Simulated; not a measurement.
## Quasiparticle gap of SnS2 (P-3m1)

How far does one-shot GW move the HSE06 gap of SnS2 (P-3m1)?

Method: HSE06, then G0W0 on it, plane waves, PAW, in the unnamed code.

### 1. The starting structure

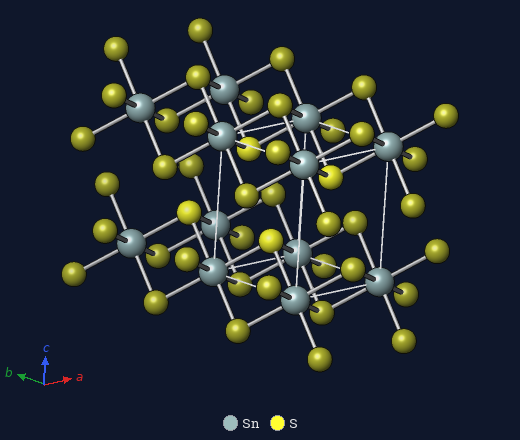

Start, viewed from a free direction; tin teal, sulfur yellow. 1×2×1 cells are drawn. Some periodic images of atoms are drawn too.

Geometry: measured lattice cell, ions relaxed with PBE; the structure entry is the Materials Project's. The runs that relaxed it are not among those shown. The default PAW set here is soft_2. Its files were made with PBE.

### 2. The starting point: HSE06

HSE06 mixes in a quarter of exact exchange at short range.

This step: DFT, HSE06, plane waves, PAW.

input.yaml reads:

```yaml
crystal:
  lattice:
    - [3.6456, 0.0, 0.0]
    - [-1.8228, 3.157182, 0.0]
    - [0.0, 0.0, 5.8934]
  atoms:
    - { symbol: Sn, position: [0.0, 0.0, 0.0] }
    - { symbol: S, position: [0.3333333333, 0.6666666667, 0.252241485] }
    - { symbol: S, position: [0.6666666667, 0.3333333333, 0.747758515] }
kpoints:
  mp_grid: { grid: [6, 6, 4] }
  band_path:
    path:
      - [0.0, 0.0, 0.0]
      - [0.50000001, -2.0e-08, 0.0]
      - [0.33333334, 0.33333331, 0.0]
      - [0.0, 0.0, 0.5]
      - [0.50000001, -2.0e-08, 0.5]
      - [0.33333334, 0.33333331, 0.5]
      - [0.066666668, 0.066666662, 0.0]
      - [0.50000001, -2.0e-08, 0.35]
      - [0.0, 0.4166666667, 0.25]
    npoints: 1
hamiltonian:
  xc: hse06
scf:
  occupations: { method: fixed }
  n_extra_bands: 5
output:
  eigenvalues: true
```

Launch:

```
dft run input.yaml --threads 3 --pin off --max-ram 92160MiB --backend cuda --events-out ev --progress --plain --runs-dir out --devices 1 --max-vram 13GiB
```

Numbers of over 12 decimals in the logs are rounded to 6 here.

Log:

```text
scf.n_extra_bands = 5 over 13 filled bands (N_el = 26.0): the run solves 18 bands
GPUs: using 1 of 1 available (devices: 1).
Engine: dft, x86_64-unknown-linux-gnu
Pseudopotentials: kind: paw
Pseudopotential: Sn, paw, valence charge 14, recommended cutoff 420 eV (normal), Sn.paw
Pseudopotential: S, paw, valence charge 6, recommended cutoff 420 eV (normal), S.paw
Functional definition: HSE06
  parameter a = 0.25
  parameter omega = 0.11/bohr
  exchange = pbe_x - a*pbe_x_sr(omega) + a*exact_x_sr(omega)
  correlation = pbe_c
davidson cushion auto → on  (no smearing: the cushion is to keep the highest requested band from converging to the state above it; pin scf.eigensolver.cushion to override)
device memory: the entry about to start is reckoned to put 0.6 GiB on a device that reports 41.4 GiB free (of which the cap on the GPU budget leaves the run 13.0 GiB)
GPU FFT provider: cuFFT
GPU libraries: cuBLAS 13.8.2, cuFFT 12.4.0, cuSOLVER 12.3.4
Crystal: 3 atoms, lattice volume = 67.832 Å³
Basis set: ecut = 420 eV, 1315 PW (Γ)
Bands: 18, of which v1, the nominal top of the filled ones, is band 13 counted from 1 (12 counted from 0)
Symmetry: 12 space group operations
Space group: P-3m1 (ITA 164), of the structure as read, at distance tolerance 4.1e-5 Å
k-points: 24 of 144
Non-local potential: Sn, projectors of the file, l = 0: 2, l = 1: 2, l = 2: 2, l = 3: 2
Non-local potential: S, projectors of the file, l = 0: 2, l = 1: 2, l = 2: 2
PAW form: soft (Blöchl's): semilocal exchange-correlation on the pseudo side does not see the compensation charge
PAW frozen core: Sn, regenerated for the run's functional, and the local potential with it (the file was generated under x = pbe(κ = 0.804, μ = 0.219515), c = pbe(β = 0.066725))
PAW frozen core: S, regenerated for the run's functional, and the local potential with it (the file was generated under x = pbe(κ = 0.804, μ = 0.219515), c = pbe(β = 0.066725))
PAW one-centre angular grid: Sn, 590 points (default); XC on 64 Gauss nodes
PAW one-centre angular grid: S, 110 points (default); XC on 64 Gauss nodes
Initial density: superposition of atomic densities (neutral atoms: chi_scale 0, normalization atom), corrected by the library's trained network
Initial wavefunctions: pseudopotential atomic-orbital guess
GPU buffer pool allocated for 25000 grid points (all kernels)
GPU transforms: local potential and band sums: pruned to the plane-wave sphere, on 25×25×40
Functional: x = pbe(κ = 0.804, μ = 0.219515), c = pbe(β = 0.066725), warm-up for x = pbe(κ = 0.804, μ = 0.219515) + 0.25 (exact − pbe) at short range (hse, ω = 0.207870 Å⁻¹), c = pbe(β = 0.066725); HSE06 as pw.x's `hse` composes it (authors' and Libxc's form: `xc: wpbeh`)
SCF iter   1: F=—  HF=-7829.406346 eV  |F-HF|=—  |Δ(HF+E_count)|=         —  Δρ=1.34e-3  dr2=1.44e-3  ethr=1.77e-3  ⟨swp⟩=9.8  Hψ=2123  notcnv=0
preconditioner: auto → none  [insulator: Δε(μ)=1.443 eV  Ē_g=16.529 eV  n_scr=22 (ndim 8)  ℏωp=23.0 eV  f_vac=0.022]
SCF iter   2: F=—  HF=-7829.406832 eV  |F-HF|=—  |Δ(HF+E_count)|=   4.86e-4  Δρ=6.99e-4  dr2=5.36e-4  ethr=5.56e-6  ⟨swp⟩=6.1  Hψ=1651  notcnv=0  defer=5
SCF iter   3: F=-7829.406883 eV  HF=-7829.406808 eV  |F-HF|=7.50e-5  |Δ(HF+E_count)|=   2.42e-5  Δρ=4.30e-4  dr2=6.98e-5  ethr=2.06e-6  ⟨swp⟩=4.0  Hψ=1203  notcnv=0
SCF 1 stopped early in 3 iterations: F = -7829.406883 eV  dr2 = 6.98e-5
  greatest PAW one-centre occupation: 0.993 electrons in one spin orbital (limit 2), on the Sn atom at site 0 (counted from 0), in its partial waves of l = 2
device memory: the entry about to start is reckoned to put 1.3 GiB on a device that reports 41.4 GiB free (of which the cap on the GPU budget leaves the run 13.0 GiB)
GPU FFT provider: cuFFT
GPU libraries: cuBLAS 13.8.2, cuFFT 12.4.0, cuSOLVER 12.3.4
Initial density: handed on by an earlier stage of this run
Initial wavefunctions: those handed on with the density
GPU buffer pool allocated for 25000 grid points (all kernels)
GPU transforms: local potential and band sums: pruned to the plane-wave sphere, on 25×25×40
Functional: x = pbe(κ = 0.804, μ = 0.219515) + 0.25 (exact − pbe) at short range (hse, ω = 0.207870 Å⁻¹), c = pbe(β = 0.066725); HSE06 as pw.x's `hse` composes it (authors' and Libxc's form: `xc: wpbeh`)
Exchange kernel: α = 0.2500, screened, ω = 0.2079 Å⁻¹, Wigner–Seitz truncation, v(0) = 1046.3263 eV·Å³, q-mesh 6×6×4, nearest image of the exchange supercell L = 21.87 Å, pair-density grid 15×15×25, without the augmentation charges, whose exchange is taken in its separable form by FFT convolution over the k-point mesh (sized by the pseudopotential files, 24×24×40 at the most), smooth part of the exact exchange by density-matrix convolution in up to 3.55 GiB of GPU memory as planned if the GPU has room (build and FFT work areas not counted)
Frozen-core exchange: fock
SCF iter   1: F=—  HF=-7834.634467 eV  |F-HF|=—  |Δ(HF+E_count)|=         —  Δρ=6.28e-3  dr2=1.91e-2  ethr=2.68e-6  ⟨swp⟩=7.3  Hψ=2310  notcnv=0
preconditioner: auto → none  [insulator: Δε(μ)=2.297 eV  Ē_g=18.593 eV  n_scr=22 (ndim 8)  ℏωp=23.0 eV  f_vac=0.022]
SCF iter   2: F=—  HF=-7834.629947 eV  |F-HF|=—  |Δ(HF+E_count)|=   4.52e-3  Δρ=2.78e-3  dr2=5.32e-3  ethr=2.68e-6  ⟨swp⟩=5.0  Hψ=1672  notcnv=0
SCF iter   3: F=—  HF=-7834.629231 eV  |F-HF|=—  |Δ(HF+E_count)|=   7.16e-4  Δρ=1.11e-3  dr2=2.60e-3  ethr=2.68e-6  ⟨swp⟩=4.5  Hψ=1578  notcnv=0
SCF iter   4: F=—  HF=-7834.638069 eV  |F-HF|=—  |Δ(HF+E_count)|=   8.84e-3  Δρ=9.08e-4  dr2=4.58e-4  ethr=2.68e-6  ⟨swp⟩=4.0  Hψ=1626  notcnv=0
iter 5 solved again at ethr=1.64e-8 eV; its pass at ethr=1.52e-6 eV (dr2=4.26e-6 eV) is discarded
SCF iter   5: F=—  HF=-7834.637959 eV  |F-HF|=—  |Δ(HF+E_count)|=   1.09e-4  Δρ=1.05e-4  dr2=2.38e-5  ethr=1.64e-8  ⟨swp⟩=4.8  Hψ=2442  notcnv=0
SCF iter   6: F=—  HF=-7834.638144 eV  |F-HF|=—  |Δ(HF+E_count)|=   1.85e-4  Δρ=1.39e-4  dr2=2.02e-5  ethr=1.64e-8  ⟨swp⟩=4.9  Hψ=1756  notcnv=0
SCF iter   7: F=-7834.638139 eV  HF=-7834.638139 eV  |F-HF|=8.45e-9  |Δ(HF+E_count)|=   5.72e-6  Δρ=1.66e-5  dr2=4.28e-7  ethr=1.64e-8  ⟨swp⟩=4.1  Hψ=1348  notcnv=0
SCF 2 stopped early in 7 iterations: F = -7834.638139 eV  dr2 = 4.28e-7
hybrid outer 1: dexx = +1.027e-2 eV, tail = 4.00e-5 eV
GPU FFT provider: cuFFT
GPU libraries: cuBLAS 13.8.2, cuFFT 12.4.0, cuSOLVER 12.3.4
GPU buffer pool allocated for 25000 grid points (all kernels)
GPU transforms: local potential and band sums: pruned to the plane-wave sphere, on 25×25×40
Exchange kernel: α = 0.2500, screened, ω = 0.2079 Å⁻¹, Wigner–Seitz truncation, v(0) = 1046.3263 eV·Å³, q-mesh 6×6×4, nearest image of the exchange supercell L = 21.87 Å, pair-density grid 15×15×25, without the augmentation charges, whose exchange is taken in its separable form by FFT convolution over the k-point mesh (sized by the pseudopotential files, 24×24×40 at the most), smooth part of the exact exchange by density-matrix convolution in up to 3.55 GiB of GPU memory as planned if the GPU has room (build and FFT work areas not counted)
Frozen-core exchange: fock
SCF iter   1: F=—  HF=-7834.637971 eV  |F-HF|=—  |Δ(HF+E_count)|=         —  Δρ=1.89e-5  dr2=2.28e-7  ethr=7.69e-7  ⟨swp⟩=3.3  Hψ=1032  notcnv=0
preconditioner: auto → none  [insulator: Δε(μ)=2.321 eV  Ē_g=18.636 eV  n_scr=22 (ndim 8)  ℏωp=23.0 eV  f_vac=0.023]
SCF iter   2: F=-7834.637971 eV  HF=-7834.637971 eV  |F-HF|=8.11e-9  |Δ(HF+E_count)|=   3.25e-7  Δρ=1.17e-5  dr2=7.04e-8  ethr=7.61e-10  ⟨swp⟩=5.3  Hψ=1845  notcnv=0  defer=2
SCF 3 converged in 2 iterations: F = -7834.637971 eV  dr2 = 7.04e-8
hybrid outer 2: dexx = +2.108e-7 eV, tail = 1.51e-7 eV, Δε = 3.68e-3 eV (about 4.59e-4 eV left of the loop's levels)
device memory: the entry about to start is reckoned to put 0.4 GiB on a device that reports 45.9 GiB free (of which the cap on the GPU budget leaves the run 13.0 GiB)
NSCF: frozen V_eff on 9 k-points, pencils in batches of 32, up to order 80
hybrid SCF converged: 2 outer / 9 inner (+3 warm-up), last move |dexx| = 2.11e-7 eV, tail = 1.51e-7 eV
Stability not checked: this state was not tested for a lower state beside it, because the functional holds exact exchange (a hybrid, or Hartree-Fock), whose exchange loop this test does not read (fock_operator; see scf.lower_state_search)
Free energy (F): -7834.637971 eV
Frozen-core exchange: fock
Harris-Foulkes:  -7834.637971 eV  (|F-HF|=8.11e-9)
Internal energy: -7834.637971 eV  (E = F + TS)
E sigma→0 (E₀):  -7834.637971 eV
Fermi energy:    5.883915 eV
--- Per-component energies (eV) ---
  E_band       = -160.938531
  E_kinetic    = 399.270767
  E_local      = -1571.342221  (includes V_loc(G=0)·N_el)
  E_nonlocal   = 26.022091
  E_hartree    = 836.205689
  E_xc         = -454.535505
  E_vxc        = -215.408076  (∫ρ·V_xc dr)
  E_exx        = -59.105156  (= α·E_x^exact, valence–valence)
  E_paw        = -5410.614484  (= ΣΔE_a)
  E_vpaw       = -353.685191  (= ΣTr[D̂ρ^β])
  E_aug_tail   = 0.000002  (compensation charges beyond the density's cutoff)
  E_ewald      = -1600.611332
  E_core_change = 0.072176  (= ΣΔE_core)
  E_smearing   = -0.000000  (= −TS)
  E_closure    = -0.000000  (closes the sum)
  Σ components = -7834.637971   (vs F -7834.637971, Δ=-9.09e-13)
--- Band table (eV; the first three rows and the last of 24) ---
  k-point 0: bands = [... 9 lower, 5.3015, 5.6092, 5.6092, 5.8839, 8.7837, 10.5701, 12.4915, 12.4915, ... 1 higher]
  k-point 1: bands = [... 9 lower, 5.2411, 5.2411, 5.6951, 5.6951, 9.5011, 10.6157, 12.3405, 12.3405, ... 1 higher]
  k-point 2: bands = [... 9 lower, 5.1980, 5.1980, 5.7641, 5.7641, 10.0375, 10.6461, 12.1999, 12.1999, ... 1 higher]
  k-point 23: bands = [... 9 lower, 1.5142, 2.0615, 5.5426, 5.5426, 9.9386, 12.2495, 12.2495, 14.1700, ... 1 higher]
```

Wall time 35 s (1 × NVIDIA H100 80GB HBM3 (shared by 6 runs) with 3 threads of AMD EPYC 7R13 (Zen 3), shared host); peak memory 1.2 GiB; 41 s of CPU time.

The column dr2 measures how far the density is from self-consistency, as an energy; F and HF (Harris–Foulkes) agree once it is small.

This step gave:

* gap: 2.243 eV
* valence top at: k = (0.067, 0.067, 0.000)
* conduction bottom at: k = (0.500, 0.000, 0.350)
* least direct gap: 2.729 eV
* exact-exchange fraction: 0.25

Over mesh and listed points the gap is 2.243 eV, from k = (0.067, 0.067, 0.000) to k = (0.500, 0.000, 0.350). The least direct gap found is 2.729 eV, at k = (0.000, 0.417, 0.250). On the 6×6×4 mesh alone the same run gives 2.321 eV, so that mesh misses an edge of HSE06: 2.321 − 2.243 = +0.078 eV.

(Part 1 of 2 ends here.)

[Paths, hosts, dates, memory and timing lines, banners, echoed tables and standing remarks are left out of the program output.]

[Logs are printed without paths, hosts, clocks, repeated set-up lines and the standing remarks that a program may print on its own settings, such as how far it seeks lower states.]

[Runs of the session that timed out or met a known fault of the program may be left out.]

[Cells called generated may have been cut or substituted from an entry of the Crystallography Open Database or the Materials Project.]

[Hosts, paths, dates, database ids (printed as entryN), source tags and the programs' standing remarks are cut or masked in the printed files.]

[Where an RPA ε∞ is given, it is that of the G0W0 mesh and is not shown converged in it. Names of k-points follow the symmetry that the program found, which can be lower than the space group named. Band edges on a path are those of the sampled points; other points can move an edge, and change direct to indirect where valleys lie close.]

[Hybrid gaps are those of their k-mesh and are not shown converged in it.]
